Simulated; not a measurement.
# Sr2CrO4: relaxation and properties

The task, for Sr2CrO4: find the equilibrium cell and compare with the cell as listed.

Computed with an electronic-structure code (DFT r2SCAN, scalar-relativistic, plane waves, PAW, unless a step's input says otherwise).

## 1. The starting structure

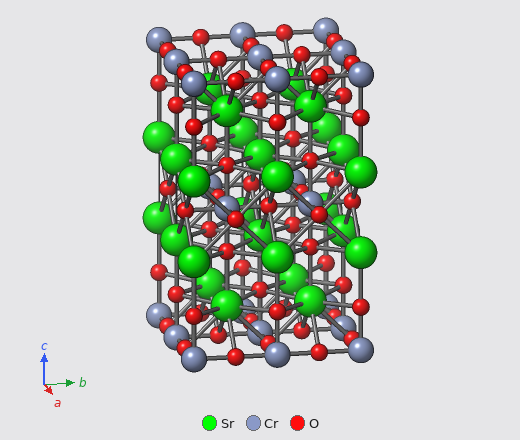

The starting structure, seen slightly off an axis (strontium green, chromium light blue, oxygen red). 2×2×1 cells are drawn. Atoms on the faces are drawn again on the opposite ones. The cell drawn here is the conventional one.

Structure file:

```cif
data_structure
_symmetry_space_group_name_H-M 'P 1'
_symmetry_Int_Tables_number 1
_cell_length_a 6.8563
_cell_length_b 6.8563
_cell_length_c 6.8563
_cell_angle_alpha 148.065
_cell_angle_beta 148.065
_cell_angle_gamma 45.790
_cell_volume 89.88
loop_
_atom_site_label
_atom_site_type_symbol
_atom_site_fract_x
_atom_site_fract_y
_atom_site_fract_z
_atom_site_occupancy
Sr1 Sr 0.64628 0.64628 0.00000 1
Sr2 Sr 0.35372 0.35372 0.00000 1
Cr1 Cr 0.00000 0.00000 0.00000 1
O1 O 0.84368 0.84368 0.00000 1
O2 O 0.15632 0.15632 0.00000 1
O3 O 0.50000 0.00000 0.50000 1
O4 O 0.00000 0.50000 0.50000 1
```

Source of the structure: the Materials Project (structure only).

## 2. Quick check of gap, pressure and forces

File input.yaml:

```yaml
crystal:
  lattice:
    - [-1.8861519754, 1.8861519754, 6.3161875397]
    - [1.8861519754, -1.8861519754, 6.3161875397]
    - [1.8861519754, 1.8861519754, -6.3161875397]
  atoms:
    - { symbol: Sr, position: [0.64628022, 0.64628022, 0.0] }
    - { symbol: Sr, position: [0.35371978, 0.35371978, 0.0] }
    - { symbol: Cr, position: [0.0, 0.0, 0.0], spin: 3.0 }
    - { symbol: O, position: [0.84368432, 0.84368432, 0.0] }
    - { symbol: O, position: [0.15631568, 0.15631568, 0.0] }
    - { symbol: O, position: [0.5, 0.0, 0.5] }
    - { symbol: O, position: [0.0, 0.5, 0.5] }
basis:
  ecutwfc: 500
kpoints:
  mp_grid: { grid: [6, 6, 6] }
hamiltonian:
  xc: r2scan
scf:
  occupations: { method: gaussian, width: 0.1 }
  lower_state_search: "off"
output:
  forces: true
  stress: true
  eigenvalues: true
  populations: true
magnetization:
  spin_polarized: true
```

Run with:

```bash
> dft run input.yaml --threads 2 --pin off --max-ram 5120MiB --backend cpu --events-out ev --progress --plain --runs-dir out
```

The program printed, cut to the lines that bear on the results:

```text
[...]
this state was not tested for a lower state beside it, because the mixer in use, unlike msr1, does not test its closes by its own steps (another_mixer; see scf.mixing.algorithm and scf.lower_state_search)
SCF converged after 19 iterations
Magnetization: 2.0000 μB (30.0000 up, 28.0000 down)
Absolute magnetization: 2.2371 μB (∫|ρ↑−ρ↓|, with the PAW one-centre terms)
Spin contamination: 0.0632 ħ² per cell (⟨S²⟩ above its minimum at these occupations)
[...]
Free energy (F): -12776.508316 eV
[...]
E sigma→0 (E₀):  -12776.502370 eV
Entropy (-TS):   -0.011893 eV (-1.699 meV/atom)
Fermi energy:    10.226543 eV
[...]
--- Forces (eV/Å), atoms counted from 1 ---
[...]
  atom   5  O      0.00000000    -0.00000000     0.05769411
  atom   6  O      0.00000000     0.00000000     0.00000000
  atom   7  O      0.00000000    -0.00000000    -0.00000000
[...]
--- Stress (GPa, compression-positive) ---
        0.332090       0.000000      -0.000000
        0.000000       0.332090      -0.000000
       -0.000000      -0.000000       0.068399
  P = ⅓ Tr σ = 0.2442 GPa (2.442 kbar)
--- Band table (eV; the first three rows and the last of 60) ---
[...]
--- Löwdin populations: 7 sites ---
  site symbol       q [e]    m [muB]
     0     Sr      8.2713     0.0094
     1     Sr      8.2713     0.0094
     2     Cr     12.7562     1.9397
     3      O      7.1490     0.0357
     4      O      7.1490     0.0357
     5      O      6.8851    -0.0414
     6      O      6.8851    -0.0414
  spilling = 0.010916 (of n_electrons = 58.000000)
```

Run time: 62 s. Hardware: 2 threads of Intel Xeon at 2.50GHz (Skylake/Cascade Lake), shared host; peak memory 0.72 GiB.

Per atom:

```
atom  moment in the atom's sphere (μB)  Löwdin electrons
 Sr1                              0.00              8.27
 Sr2                              0.00              8.27
 Cr3                              1.66             12.76
  O4                              0.02              7.15
  O5                              0.02              7.15
  O6                             -0.04              6.88
  O7                             -0.04              6.88
```

The Löwdin counts miss 0.63 of the 58 electrons, which the atomic orbitals do not span, so they are no charges.

Read-out: pressure 0.2 GPa, largest force 0.10 eV/Å, gap on this mesh none (metal). The gap decides the next run's mesh: 14×14×14 points.

[end of part 1 of 3]
